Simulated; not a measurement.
## Single-point calculation, with input and output: MgO

The run: single-point calculation of MgO (Fm-3m, 2 atoms in the cell). Method and program: DFT PBE, scalar-relativistic, plane waves, PAW, no spin polarisation.

The structure derives from a Materials Project entry.

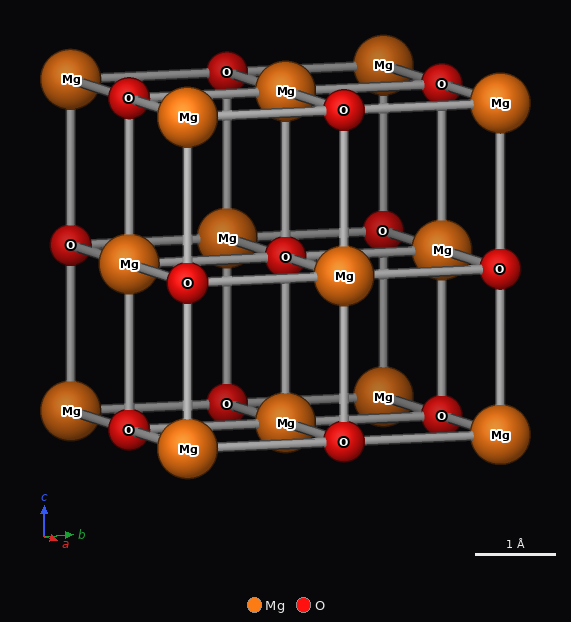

*The input geometry (ball-and-stick view of the cell 4 times as large as that of the calculation, set on its symmetry axes, seen slightly off an axis).*

Near neighbours in the crystal (not all of them lie inside the picture): Mg has 6 O at 2.10 Å; O has 6 Mg at 2.10 Å.

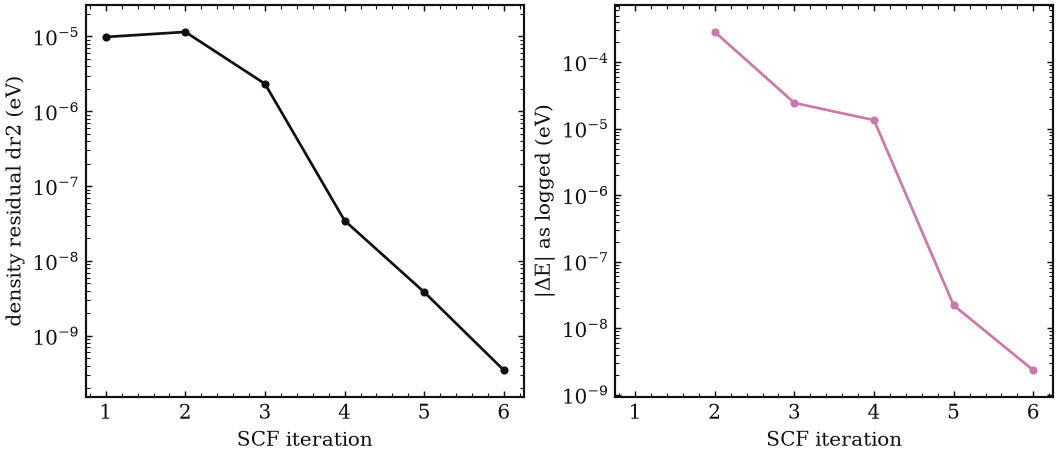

*Convergence of the self-consistent field: density residual dr2 and size of the energy change against the SCF iteration.*

The residual falls almost steadily, with no more than small rises.

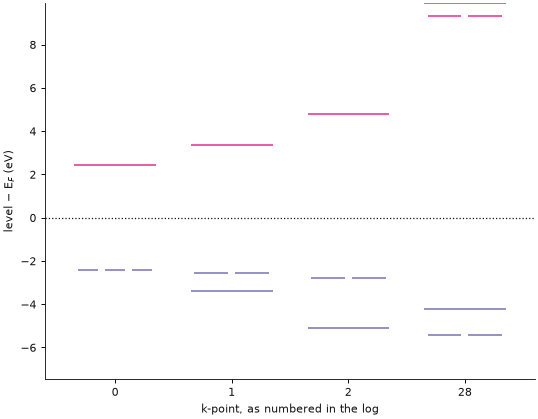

*Kohn–Sham levels near the Fermi level (dotted) at the few k-points that the log prints; levels within 0.02 eV of each other stand side by side.*

Among these points the highest filled and lowest empty levels are 4.87 eV apart, which is the gap on the mesh.

These pictures come from the run below.

### Input file
```yaml
crystal:
  lattice:
    - [0.0, 2.09700139, 2.09700139]
    - [2.09700139, 0.0, 2.09700139]
    - [2.09700139, 2.09700139, 0.0]
  atoms:
    - { symbol: Mg, position: [0.0, 0.0, 0.0] }
    - { symbol: O, position: [0.5, 0.5, 0.5] }
basis:
  ecutwfc: 420
kpoints:
  mp_grid: { grid: [8, 8, 8] }
hamiltonian:
  xc: pbe
scf:
  occupations: { method: gaussian, width: 0.1 }
output:
  forces: true
  stress: true
  eigenvalues: true
```

Run as:
```bash
dft run input.yaml --threads 8 --pin off --max-ram 20480MiB --backend cpu --events-out ev --progress --plain --runs-dir out
```

### Output
```
Engine: dft, x86_64-unknown-linux-gnu
Pseudopotentials: kind: paw
Pseudopotential: Mg, paw, valence charge 10, recommended cutoff 420 eV (normal), Mg.paw
Pseudopotential: O, paw, valence charge 6, recommended cutoff 420 eV (normal), O.paw
Functional definition: PBE
  parameter kappa = 0.804
  parameter beta = 0.06672455060314922
  exchange = pbe_x(kappa = kappa, mu = beta*pi^2/3)
  correlation = pbe_c(beta = beta)
Crystal: 2 atoms, lattice volume = 18.443 Å³
Basis set: ecut = 420 eV, 339 PW (Γ), exchange–correlation on 40×40×40 points (8 copies of the dense FFT grid, shifted against one another)
Bands: 12, of which v1, the nominal top of the filled ones, is band 8 counted from 1 (7 counted from 0)
Symmetry: 48 space group operations
Space group: Fm-3m (ITA 225), of the structure as read, at distance tolerance 2.6e-5 Å
k-points: 29 of 512
Non-local potential: Mg, projectors of the file, l = 0: 3, l = 1: 2, l = 2: 1
Non-local potential: O, projectors of the file, l = 0: 2, l = 1: 2, l = 2: 1
PAW form: soft (Blöchl's): semilocal exchange-correlation on the pseudo side does not see the compensation charge
PAW one-centre angular grid: Mg, 110 points (default); XC on 64 Gauss nodes
PAW one-centre angular grid: O, 110 points (default); XC on 64 Gauss nodes
Initial density: superposition of atomic densities (neutral atoms: chi_scale 0, normalization atom), corrected by the library's trained network
Initial wavefunctions: pseudopotential atomic-orbital guess
Functional: x = pbe(κ = 0.804, μ = 0.2195149727645171), c = pbe(β = 0.06672455060314922)
SCF iter   1: F=—  HF=-2494.121957 eV  |F-HF|=—  |Δ(HF+E_count)|=         —  Δρ=5.87e-4  dr2=9.85e-6  ethr=1.77e-3  ⟨swp⟩=5.1  Hψ=1964  notcnv=0
preconditioner: auto → none  [insulator: Δε(μ)=4.867 eV  Ē_g=18.691 eV  σ=0.100 eV  W_gap=1.00  n_scr=8 (ndim 8)  ℏωp=24.5 eV  f_vac=0.000  D(μ)=0.00/eV (n_scr^D=0)  ε∞_Penn≈2.7]
SCF iter   2: F=—  HF=-2494.122241 eV  |F-HF|=—  |Δ(HF+E_count)|=   2.84e-4  Δρ=3.89e-4  dr2=1.15e-5  ethr=6.16e-8  ⟨swp⟩=3.3  Hψ=971  notcnv=0
SCF iter   3: F=—  HF=-2494.122266 eV  |F-HF|=—  |Δ(HF+E_count)|=   2.43e-5  Δρ=1.93e-4  dr2=2.33e-6  ethr=6.16e-8  ⟨swp⟩=2.1  Hψ=560  notcnv=0
iter 4 did not close the SCF: its close was put off for the readings that it lacked (scf_convergence_deferred on its scf_iter line)
SCF iter   4: F=-2494.122279 eV  HF=-2494.122279 eV  |F-HF|=3.76e-9  |Δ(HF+E_count)|=   1.34e-5  Δρ=2.46e-5  dr2=3.46e-8  ethr=1.46e-8  ⟨swp⟩=2.0  Hψ=549  notcnv=0
iter 5 did not close the SCF: its close was put off for the readings that it lacked (scf_convergence_deferred on its scf_iter line)
SCF iter   5: F=-2494.122279 eV  HF=-2494.122279 eV  |F-HF|=5.22e-9  |Δ(HF+E_count)|=   2.20e-8  Δρ=6.78e-6  dr2=3.83e-9  ethr=2.16e-10  ⟨swp⟩=2.0  Hψ=532  notcnv=0
SCF iter   6: F=-2494.122279 eV  HF=-2494.122279 eV  |F-HF|=5.84e-10  |Δ(HF+E_count)|=   2.32e-9  Δρ=2.18e-6  dr2=3.46e-10  ethr=2.39e-11  ⟨swp⟩=1.8  Hψ=1072  notcnv=0
SCF 1 converged in 6 iterations: F = -2494.122279 eV  dr2 = 3.46e-10
  greatest PAW one-centre occupation: 1.000 electrons in one spin orbital (limit 2), on the Mg atom at site 0 (counted from 0), in its partial waves of l = 0
SCF converged after 6 iterations
Free energy (F): -2494.122279 eV
Harris-Foulkes:  -2494.122279 eV  (|F-HF|=5.84e-10)
Internal energy: -2494.122279 eV  (E = F + TS)
E sigma→0 (E₀):  -2494.122279 eV
Fermi energy:    10.731844 eV
--- Per-component energies (eV) ---
  E_band       = -289.824278
  E_kinetic    = 256.230529
  E_local      = -1594.291415  (includes V_loc(G=0)·N_el)
  E_nonlocal   = 142.841255
  E_hartree    = 551.485712
  E_xc         = -105.411776
  E_vxc        = -135.097824  (∫ρ·V_xc dr)
  E_paw        = -450.060445  (= ΣΔE_a)
  E_vpaw       = -62.480063  (= ΣTr[D̂ρ^β])
  E_aug_tail   = 0.002518  (compensation charges beyond the density's cutoff)
  E_ewald      = -1294.918657
  E_smearing   = -0.000000  (= −TS)
  E_closure    = 0.000000  (closes the sum)
  Σ components = -2494.122279   (vs F -2494.122279, Δ=0.00e0)
--- Forces (eV/Å), atoms counted from 1 ---
  atom   1  Mg    -0.00000000    -0.00000000     0.00000000
  atom   2  O      0.00000000     0.00000000     0.00000000
  max |Σ_I F_I| component: 1.40e-29 eV/Å
--- Stress (GPa, compression-positive) ---
        6.901200      -0.000000      -0.000000
       -0.000000       6.901200       0.000000
        0.000000      -0.000000       6.901200
  P = ⅓ Tr σ = 6.9012 GPa (69.012 kbar)
--- Band table (eV; the first three rows and the last of 29) ---
  k-point 0: bands = ["-63.9555", "-30.6748", "-30.6748", "-30.6748", "-9.0220", "8.2961", "8.2961", "8.2961", "13.1654", "24.1919", "24.1919", "24.1919"]
  k-point 1: bands = ["-63.9541", "-30.6883", "-30.6761", "-30.6761", "-8.8495", "7.3404", "8.1913", "8.1913", "14.0764", "22.5017", "24.5566", "24.5566"]
  k-point 2: bands = ["-63.9508", "-30.7206", "-30.6793", "-30.6793", "-8.4021", "5.6205", "7.9495", "7.9495", "15.5190", "20.9671", "25.0798", "25.0798"]
  k-point 28: bands = ["-63.9432", "-30.7283", "-30.7283", "-30.7072", "-7.3806", "5.3247", "5.3247", "6.5083", "20.0464", "20.0464", "20.6358", "24.0090"]
```

### Summary

| quantity | value |
| --- | --- |
| outcome | converged |
| space group (tolerance 0.01 Å) | Fm-3m (225) |
| electrons treated | 16 |
| free energy | −2494.1223 eV |
| Fermi energy | 10.732 eV |
| gap on the k-point mesh | 4.87 eV |
| pressure | 6.90 GPa |
| largest force (length of the vector) | under 0.001 eV/Å |
| hardware | 8 threads of AMD EPYC (Zen 5), 64 GiB of memory available, shared host |
| peak memory | 0.32 GiB |

### Notes

The cell is under a pressure of 6.9 GPa at this level, so it is not at its equilibrium volume.

The PBE single point behind this (2 atoms in its input) took 0.14 s on 8 threads of AMD EPYC 9R45 (Zen 5). The machine was shared, and the program was a development build.
